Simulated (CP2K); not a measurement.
# C3H6O (SMILES C1COC1): HF/3-21G

What is the vertical singlet–triplet gap of C3H6O at HF/3-21G? 

The calculation is run with CP2K 2026.2.

2 further runs of the same task are left out: 1 that didn't finish, 1 set aside as unsound or not needed.

**What was measured.**

From NIST CCCBDB, for the gas: dipole moment 1.94 D.

The results are compared with them further down.

## 1. The molecule

The species is C3H6O (10 atoms), meant as a singlet with charge 0. SMILES: `C1COC1`. The coordinates come from a PBE0-D4/def2-TZVP relaxation.

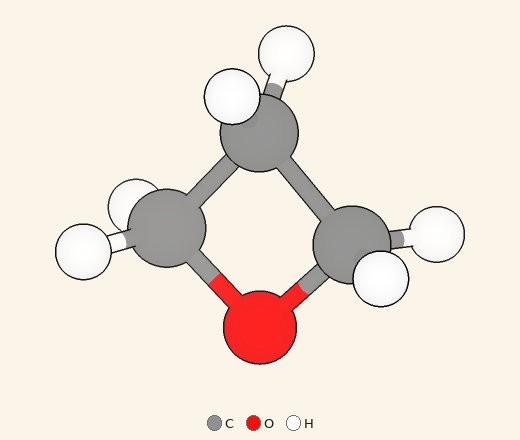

Viewed from a chosen angle; carbon grey, oxygen red, hydrogen white.

## 2. A single-point energy at HF/3-21G

Contents of molecule.inp:

```
&GLOBAL
    PROJECT_NAME molecule
    RUN_TYPE ENERGY
    PRINT_LEVEL MEDIUM
&END

&FORCE_EVAL
    METHOD QUICKSTEP
    &DFT
        BASIS_SET_FILE_NAME ./3_21g.basis
        POTENTIAL_FILE_NAME POTENTIAL
        ! Quickstep
        &QS
            METHOD GAPW
            EPS_DEFAULT 1.0E-10
        &END
        ! plane-wave cutoff in Ry
        &MGRID
            CUTOFF 280
            REL_CUTOFF 50
            NGRIDS 4
        &END
        ! no periodic images
        &POISSON
            PERIODIC NONE
            POISSON_SOLVER MULTIPOLE
        &END
        ! self-consistent field
        &SCF
            SCF_GUESS ATOMIC
            EPS_SCF 1.0E-06
            MAX_SCF 40
            &OT
                MINIMIZER CG
                PRECONDITIONER FULL_ALL
            &END
            &OUTER_SCF
                EPS_SCF 1.0E-06
                MAX_SCF 8
            &END
        &END
        &XC
            &XC_FUNCTIONAL NONE
            &END
            &HF
                FRACTION 1
                &SCREENING
                    EPS_SCHWARZ 1.0E-10
                &END
                &MEMORY
                    MAX_MEMORY 1050
                &END
            &END
        &END
        ! extra output
        &PRINT
            &MOMENTS
                PERIODIC F
                REFERENCE COM
                MAX_MOMENT 1
            &END
            &MO_CUBES
                NLUMO 1
                NHOMO -1
                WRITE_CUBE F
            &END
            &LOWDIN ON
            &END
            &HIRSHFELD OFF
            &END
        &END
    &END
    ! structure
    &SUBSYS
        &CELL
            ABC 9.6 9.6 9
            PERIODIC NONE
        &END
        &COORD
            C     -0.599130     0.517750    -0.075190
            C     -0.419380    -0.997090     0.061270
            O      1.008280    -0.871970     0.109830
            C      0.930030     0.555770     0.001820
            H     -1.025190     0.851830    -1.020120
            H     -1.121860     1.003500     0.747450
            H     -0.819130    -1.441330     0.978800
            H     -0.745780    -1.595590    -0.795340
            H      1.348230     1.052830     0.883310
            H      1.443940     0.924300    -0.891830
        &END
        &TOPOLOGY
            &CENTER_COORDINATES
            &END
        &END
        &KIND C
            BASIS_SET 3-21G
            POTENTIAL ALL
            LEBEDEV_GRID 194
            RADIAL_GRID 100
        &END
        &KIND O
            BASIS_SET 3-21G
            POTENTIAL ALL
            LEBEDEV_GRID 194
            RADIAL_GRID 100
        &END
        &KIND H
            BASIS_SET 3-21G
            POTENTIAL ALL
            LEBEDEV_GRID 194
            RADIAL_GRID 100
        &END
    &END
&END
```

On the command line:

```sh
OMP_NUM_THREADS=1 cp2k.psmp -i molecule.inp > molecule.out 2>&1
```

The log of the run:

```text
CP2K| version string:                                       CP2K version 2026.2
 CP2K| Input file name                                              molecule.inp

 GLOBAL| Basis set file name                                       ./3_21g.basis
 GLOBAL| Potential file name                                           POTENTIAL
 GLOBAL| Coordinate file name                                      __STD_INPUT__
 GLOBAL| Method name                                                        CP2K
 GLOBAL| Project name                                                   molecule
 GLOBAL| Run type                                                         ENERGY
 GLOBAL| FFT library                                                       FFTW3
 GLOBAL| Diagonalization library                                       ScaLAPACK
 GLOBAL| Global print level                                               MEDIUM
 GLOBAL| Total number of message passing processes                             1
 GLOBAL| Number of threads for this process                                    1
 GLOBAL| CPU model name                                                  UNKNOWN

 CELL| Volume [angstrom^3]:                                           829.440000
 CELL| Vector a [angstrom]:       9.600     0.000     0.000   |a| =     9.600000
 CELL| Vector b [angstrom]:       0.000     9.600     0.000   |b| =     9.600000
 CELL| Vector c [angstrom]:       0.000     0.000     9.000   |c| =     9.000000
 CELL| Angle (b,c), alpha [degree]:                                    90.000000
 CELL| Angle (a,c), beta  [degree]:                                    90.000000
 CELL| Angle (a,b), gamma [degree]:                                    90.000000
 CELL| Numerically orthorhombic:                                             YES
 CELL| Periodicity                                                          NONE

 GENERATE|  Preliminary Number of Bonds generated:                             0
 GENERATE|  Achieved consistency in connectivity generation.

 PW_GRID| Information for grid number                                          1
 PW_GRID| Cutoff [a.u.]                                                     34.5
 PW_GRID| spherical cutoff:                                                   NO
 PW_GRID|   Bounds   1              0      49                Points:          50
 PW_GRID|   Bounds   2              0      49                Points:          50
 PW_GRID|   Bounds   3              0      49                Points:          50
 PW_GRID| Volume element (a.u.^3)  0.4478E-01     Volume (a.u.^3)      5597.3386
 PW_GRID| Grid span                                                    HALFSPACE

 DFT| Spin restricted Kohn-Sham (RKS) calculation                            RKS
 DFT| Multiplicity                                                             1
 DFT| Number of spin states                                                    1
 DFT| Charge                                                                   0
 DFT| Self-interaction correction (SIC)                                       NO
 DFT| Cutoffs: density                                              1.000000E-10
 DFT|          gradient                                             1.000000E-10
 DFT|          tau                                                  1.000000E-10
 DFT|          cutoff_smoothing_range                               0.000000E+00
 DFT| XC density smoothing                                                  NONE
 DFT| XC derivatives                                                          PW

 FUNCTIONAL| NO EXCHANGE-CORRELATION FUNCTIONAL USED.

[... 214 lines left out ...]
  Step     Update method      Time    Convergence         Total energy    Change
[... 4 lines left out ...]
  Decoupling Energy:                                               0.0002878267
[... 3 lines left out ...]
  Decoupling Energy:                                               0.0000431989
[... 3 lines left out ...]
  Decoupling Energy:                                               0.0001125326
[... 3 lines left out ...]
  Decoupling Energy:                                               0.0000613389
[... 3 lines left out ...]
  Decoupling Energy:                                               0.0006699771
[... 3 lines left out ...]
  Decoupling Energy:                                               0.0001783207
[... 3 lines left out ...]
  Decoupling Energy:                                               0.0004391946
[... 3 lines left out ...]
  Decoupling Energy:                                               0.0003933558
[... 3 lines left out ...]
  Decoupling Energy:                                               0.0003715833
[... 3 lines left out ...]
  Decoupling Energy:                                               0.0003732137
[... 3 lines left out ...]
  Decoupling Energy:                                               0.0003972019
[... 3 lines left out ...]
  Decoupling Energy:                                               0.0004121649
[... 3 lines left out ...]
  Decoupling Energy:                                               0.0004114015
[... 3 lines left out ...]
  Decoupling Energy:                                               0.0004054639
[... 3 lines left out ...]
  Decoupling Energy:                                               0.0004078623
[... 3 lines left out ...]
  Decoupling Energy:                                               0.0004039035
[... 3 lines left out ...]
  Decoupling Energy:                                               0.0004003735
[... 3 lines left out ...]
  Decoupling Energy:                                               0.0004006412
[... 3 lines left out ...]
  Decoupling Energy:                                               0.0004006036
[... 3 lines left out ...]
  Decoupling Energy:                                               0.0004008817
[... 3 lines left out ...]
  Decoupling Energy:                                               0.0004008636
[... 3 lines left out ...]
  Decoupling Energy:                                               0.0004003820
[... 3 lines left out ...]
  Decoupling Energy:                                               0.0004005853
[... 3 lines left out ...]
  Decoupling Energy:                                               0.0004005866
[... 3 lines left out ...]
  Decoupling Energy:                                               0.0004005415
[... 3 lines left out ...]
  Decoupling Energy:                                               0.0004006103
[... 3 lines left out ...]
  Decoupling Energy:                                               0.0004006044
[... 3 lines left out ...]
  Decoupling Energy:                                               0.0004006379
[... 3 lines left out ...]
  Decoupling Energy:                                               0.0004006422
[... 3 lines left out ...]
  Decoupling Energy:                                               0.0004006261
[... 3 lines left out ...]
  Decoupling Energy:                                               0.0004006283
[... 1 line left out ...]
  Decoupling Energy:                                               0.0004006286
    32 OT CG       0.23E+00    0.2     0.00000150      -190.8361732302 -5.92E-10
  Decoupling Energy:                                               0.0004006298
     - OT LS       0.32E+00    0.1                     -190.8361732304
  Decoupling Energy:                                               0.0004006303
    33 OT CG       0.32E+00    0.2     0.00000110      -190.8361732305 -2.86E-10
  Decoupling Energy:                                               0.0004006228
     - OT LS       0.18E+00    0.1                     -190.8361732305
  Decoupling Energy:                                               0.0004006262
    34 OT CG       0.18E+00    0.2     0.00000083      -190.8361732306 -8.40E-11

  *** SCF run converged in    34 steps ***

  Electronic density on regular grids:        -23.9843971446        8.0156028554
  Core density on regular grids:                5.9999999992      -26.0000000008
  Hard and soft densities (Lebedev):          -35.4691231038      -27.4535165892
  Total Rho_soft + Rho1_hard - Rho1_soft      -32.0000036593
  Total charge density (r-space):             -26.0000036601
  Total Rho_soft + Rho0_soft (g-space):        -0.0000037223

  Overlap energy of the core charge distribution:               0.00000501260689
  Self energy of the core charge distribution:               -168.71120383823850
  Core Hamiltonian energy:                                    -24.53133064102991
  Hartree energy:                                              59.76431434422209
  Exchange-correlation energy:                                  0.00000000000000
  Hartree-Fock Exchange energy:                               -25.85701149596543

  GAPW| Exc from hard and soft atomic rho1:                     0.00000000000000
  GAPW| local Eh = 1 center integrals:                        -31.50094661214894

  Total energy:                                              -190.83617323055381

  outer SCF iter =    1 RMS gradient =   0.83E-06 energy =       -190.8361732306
  outer SCF loop converged in   1 iterations or   67 steps

 !-----------------------------------------------------------------------------!
                     Mulliken Population Analysis

 #  Atom  Element  Kind  Atomic population                           Net charge
       1     C        1          6.565130                             -0.565130
       2     C        1          6.037663                             -0.037663
       3     O        2          8.640679                             -0.640679
[... 6 lines of this table left out ...]
      10     H        3          0.794973                              0.205027
 # Total charge                             32.000000                  0.000000

 !-----------------------------------------------------------------------------!

 LOWDIN POPULATION ANALYSIS

 #  Atom  Element  Kind  Atomic population                           Net charge
       1     C        1          6.217943                             -0.217943
       2     C        1          5.956866                              0.043134
       3     O        2          8.364690                             -0.364690
[... 6 lines of this table left out ...]
      10     H        3          0.924670                              0.075330
 # Total charge                             32.000000                  0.000000

 ELECTRIC/MAGNETIC MOMENTS
  Reference Point [Bohr]              9.22650590      9.18555290      8.59205028
  Charges
    Electronic=    -32.00000000    Core=    32.00000000    Total=     0.00000000
  Dipoles are based on the traditional operator.
  Dipole moment [Debye]
    X= -0.1930652E+01 Y=  0.1668197E+01 Z= -0.2089460E+00  Total=      2.5600693

  Eigenvalues of the occupied subspace spin            1
 ---------------------------------------------
     -20.43839786    -11.22359843    -11.22343831    -11.17875571
      -1.39059986     -1.02049458     -0.93773718     -0.77127106
      -0.69515000     -0.66675894     -0.58485437     -0.56466265
      -0.53896406     -0.47254667     -0.45017459     -0.39739013
 Fermi Energy [eV] :  -10.813535

  Using OT eigensolver for additional unoccupied orbitals spin            1
  Lowest Eigenvalues of the unoccupied subspace spin            1
 -----------------------------------------------------
 OT| Eigensolver reached convergence in 139 iterations
       0.25873258

 HOMO - LUMO gap [eV] :   17.854007

 ENERGY| Total FORCE_EVAL ( QS ) energy [hartree]           -190.836173230553811

 MEMORY| Estimated peak process memory [MiB]                                 476

 -------------------------------------------------------------------------------
 ----                             MULTIGRID INFO                            ----
 -------------------------------------------------------------------------------
 count for grid        1:           1716          cutoff [a.u.]          140.00
 count for grid        2:            394          cutoff [a.u.]           46.67
 count for grid        3:            146          cutoff [a.u.]           15.56
 count for grid        4:             12          cutoff [a.u.]            5.19
 total gridlevel count  :           2268

 -------------------------------------------------------------------------------
 -                                                                             -
 -                                T I M I N G                                  -
 -                                                                             -
 -------------------------------------------------------------------------------
 SUBROUTINE                       CALLS  ASD         SELF TIME        TOTAL TIME
                                MAXIMUM       AVERAGE  MAXIMUM  AVERAGE  MAXIMUM
 CP2K                                 1  1.0    0.010    0.010   13.593   13.593
 qs_energies                          1  2.0    0.000    0.000   13.329   13.329
 scf_env_do_scf                       1  3.0    0.000    0.000   12.560   12.560
 scf_env_do_scf_inner_loop           67  4.0    0.005    0.005   11.963   11.963
 qs_ks_update_qs_env                 68  5.0    0.000    0.000    7.768    7.768
 rebuild_ks_matrix                   67  6.0    0.000    0.000    7.764    7.764
 qs_ks_build_kohn_sham_matrix        67  7.0    0.009    0.009    7.764    7.764
 fft_wrap_pw1pw2                    578  9.0    0.008    0.008    7.519    7.519
 fft_wrap_pw1pw2_140                272 10.0    0.062    0.062    7.002    7.002
 qs_rho_update_rho_low               68  5.0    0.001    0.001    4.494    4.494
 calculate_rho_elec                  68  6.0    0.206    0.206    4.470    4.470
 fft3d_s                            579 11.0    4.358    4.358    4.367    4.367
 density_rs2pw                       68  7.0    0.003    0.003    3.869    3.869
 pw_gather_s                        374 10.6    2.487    2.487    2.487    2.487
 prepare_gapw_den                    67  8.0    0.001    0.001    2.356    2.356
 -------------------------------------------------------------------------------

 -------------------------------------------------------------------------------
```

Run time: 14 s. Hardware: 1 thread of Arm Neoverse V1, shared host; peak memory 0.46 GiB.

[end of part 1 of 2]
